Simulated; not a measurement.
# Cl_i in NaCl by PBEsol and r²SCAN

A Cl interstitial, placed in a void with 8 neighbours (Cl_i) in NaCl (Fm3̄m), in a supercell of 54 atoms, run with PBEsol and with r²SCAN, both on PBEsol geometries, the first with 2 × 2 × 2 k-points, the second with 1 × 1 × 1 k-points. Chemical potentials are those of the pure elements in each functional. For Cl this is the Cl-rich limit, where the defect costs the least; other conditions shift all charge states alike. Each panel has its own valence edge at zero. The table lists the levels that lie inside the gap in both.

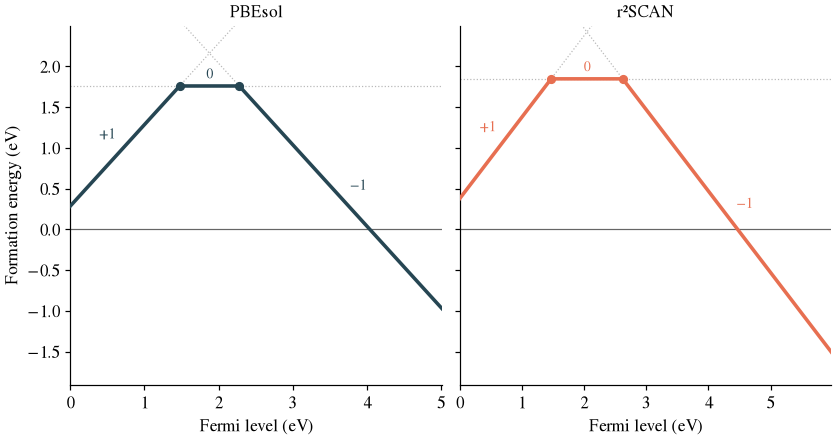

| level above the valence edge (eV) | PBEsol | r²SCAN |
| --- | --- | --- |
| ε(+1/0) | 1.48 | 1.47 |
| ε(0/−1) | 2.28 | 2.62 |
| gap | 5.01 | 5.98 |

The gap opens from 5.01 eV in PBEsol to 5.98 eV in r²SCAN. Through the gap the lowest state goes +1 → 0 → −1 in both. Of the levels inside both gaps, counted from each one's valence edge, ε(0/−1) moves the most, up by 0.34 eV. The k-points differ too, so differences of a tenth of an eV needn't come from the functional. Charge states from +1 to −1 were run. Only this site was run; in some charge states another one may be lower. Where a line runs below zero the crystal would take up the defect until the Fermi level has moved. Dotted lines continue the other charge states.

Unless a measurement is named, the values are calculated.

Wall times in the study that this comes from, which may hold more runs than are used here, all on 4 threads of Intel Xeon 6975P-C (Granite Rapids), shared host:

| run | level | formula | atoms | charge | k-mesh | cutoff | runs | wall time |
| --- | --- | --- | --- | --- | --- | --- | --- | --- |
| relaxation of atoms | PBEsol | Na27Cl28 | 55 | -1 to +1 | 1×1×1 | 420 eV | 2 | 32 s to 2 min each |
| relaxation of atoms | PBEsol, spin-polarised | Na27Cl28 | 55 | 0 to +1 | 1×1×1 | 420 eV | 2 | 2.3 to 2.9 min each |
| SCF | PBEsol | NaCl | 2 in the unit cell | 0 | 1×1×1 | 420 eV | 1 | 5.6 s |
| SCF and bands | PBEsol | NaCl | 2 | 0 | 9×9×9 | 420 eV | 2 | 0.46 to 0.47 s each |
| SCF, from a saved state | PBEsol | Na27Cl28 | 55 | -1 to +1 | 2×2×2 | 420 eV | 2 | 34 to 42 s each |
| SCF, from a saved state | PBEsol, spin-polarised | Na27Cl28 | 55 | 0 | 2×2×2 | 420 eV | 3 | 74 to 94 s each |
| SCF and fields at the nuclei, from a saved state | PBEsol, spin-polarised | Na27Cl28 | 55 | 0 to +1 | 2×2×2 | 420 eV | 2 | 72 to 77 s each |
| SCF | PBEsol | NaCl | 54 | 0 | 2×2×2 | 420 eV | 1 | 10 s |
| place-levels (post-processing) | PBEsol | Na27Cl28 | 55 | 0 | – | – | 1 | 0.43 s |
| SCF | r2SCAN | Na27Cl28 | 55 | -1 to +1 | 1×1×1 | 500 eV | 2 | 19 to 23 s each |
| SCF and fields at the nuclei | r2SCAN, spin-polarised | Na27Cl28 | 55 | 0 to +1 | 1×1×1 | 500 eV | 2 | 58 to 60 s each |
| SCF and bands | r2SCAN | NaCl | 2 | 0 | 3×3×3 | 500 eV | 1 | 0.72 s |
| place-levels (post-processing) | r2SCAN | Na27Cl28 | 55 | 0 | – | – | 1 | 0.2 s |

Each time is that of one step. Some steps read the files of earlier runs, which need not all be listed here.
